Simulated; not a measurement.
# Formation energy of Te_F in BaLiF₃

Te on an F site (Te_F) in BaLiF₃ (Pm3̄m), in a supercell of 80 atoms. The energies are PBEsol results of an electronic-structure code. Formation energies are given with chemical potentials of the pure elements. For F that is the F-rich limit. Other conditions shift all charge states alike, by an amount that depends on the compounds of Te too. Each straight piece belongs to one charge state, whose charge is the slope; dots mark the transition levels.

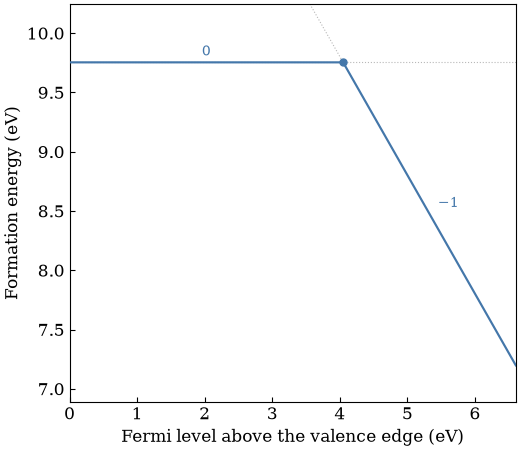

As the Fermi level rises through the gap, the lowest state goes 0 → −1. The transition level is ε(0/−1) = 4.05 eV, counted from the valence edge.

Charge states from 0 to −1 were run. The corrections for finite cell size reach 0.06 eV. PBEsol gives a gap of 6.60 eV, probably less than the measured one, and it can misplace deep levels by an eV or more. The chemical potential of Te is that of the pure element; where a compound with the host's elements holds it more firmly, the true limit is lower, which raises all these energies alike and leaves the levels alone. Whether BaLiF₃ takes this structure at room conditions isn't tested here.

Values given without a source come from calculations.

Measured cost of this study's runs, whether or not they are used above, all on 4 threads of Arm Neoverse V2, shared host:

| run | level | formula | atoms | charge | k-mesh | cutoff | runs | wall time |
| --- | --- | --- | --- | --- | --- | --- | --- | --- |
| cell relaxation | PBEsol | BaLiF3 | 5 | 0 | 7×7×7 | 420 eV | 1 | 2.1 s |
| DFPT phonons | PBEsol | BaLiF3 | 5 | 0 | 6×6×6 | 420 eV | 1 | 19 s |
| relaxation of atoms | PBEsol | Ba16Li16TeF47 | 80 | -1 | 1×1×1 | 420 eV | 1 | 95 s |
| relaxation of atoms | PBEsol, spin-polarised | Ba16Li16TeF47 | 80 | 0 | 1×1×1 | 420 eV | 1 | 4.1 min |
| SCF | PBEsol | BaLiF3 | 80 | 0 | 1×1×1 | 420 eV | 2 | 15 s each |
| SCF, from a saved state | PBEsol | Ba16Li16TeF47 | 80 | -1 | 1×1×1 | 420 eV | 1 | 20 s |
| SCF and fields at the nuclei, from a saved state | PBEsol, spin-polarised | Ba16Li16TeF47 | 80 | 0 | 1×1×1 | 420 eV | 1 | 49 s |
| place-levels (post-processing) | PBEsol | Ba16Li16TeF47 | 80 | 0 | – | – | 1 | 8.5 s |

Each time is that of one step. Some steps read the files of earlier runs, which need not all be listed here.
